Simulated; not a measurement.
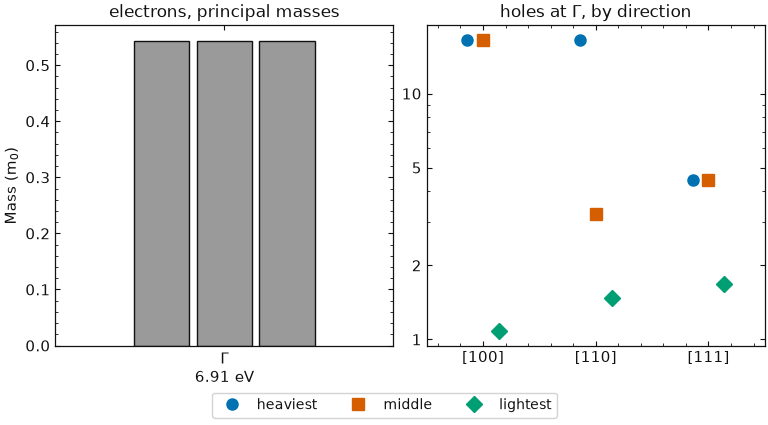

Effective masses at the band extrema of rocksalt KF, space group Fm-3m, 2 atoms in the primitive cell, in a cell relaxed beforehand (cubic a = 5.318 Å), in units of the free-electron mass, from finite differences of the levels. Left, the three principal masses of each conduction valley, with its energy above the valence top; right, the masses of the bands that meet at the valence top.

Level of theory: r2SCAN, built-in PAW set, no spin polarisation, no spin-orbit coupling, 8×8×8 k mesh, 500 eV cutoff, fixed occupations.

Q: What are the masses of the lowest valley?

A: It lies at Γ, 6.91 eV above the valence top, and is isotropic with m* = 0.544.

Q: How do the hole masses depend on direction?

A: Along [100] 16.5, 16.5 and 1.08; along [110] 16.5, 3.25 and 1.48; along [111] 4.44, 4.44 and 1.68.

Not shown: another valence maximum at X, 0.047 eV under the top.

The PAW data sets were made with another functional. LDA, GGA and most meta-GGA functionals understate gaps. Without spin-orbit coupling the bands that meet at the top aren't the heavy and light holes of experiment. An understated gap makes light masses too light.

Cost: the run behind this (2 atoms in its input, 3 SCF iterations) took 5.2 s of wall time on one thread of Arm Neoverse V1, with a peak memory of 0.33 GiB. Command: `dft run input.yaml --threads 1 --pin off --max-ram 3072MiB --backend cpu --events-out ev --progress --plain --runs-dir out`. The host was shared, so the time is rough. The program was a development build.
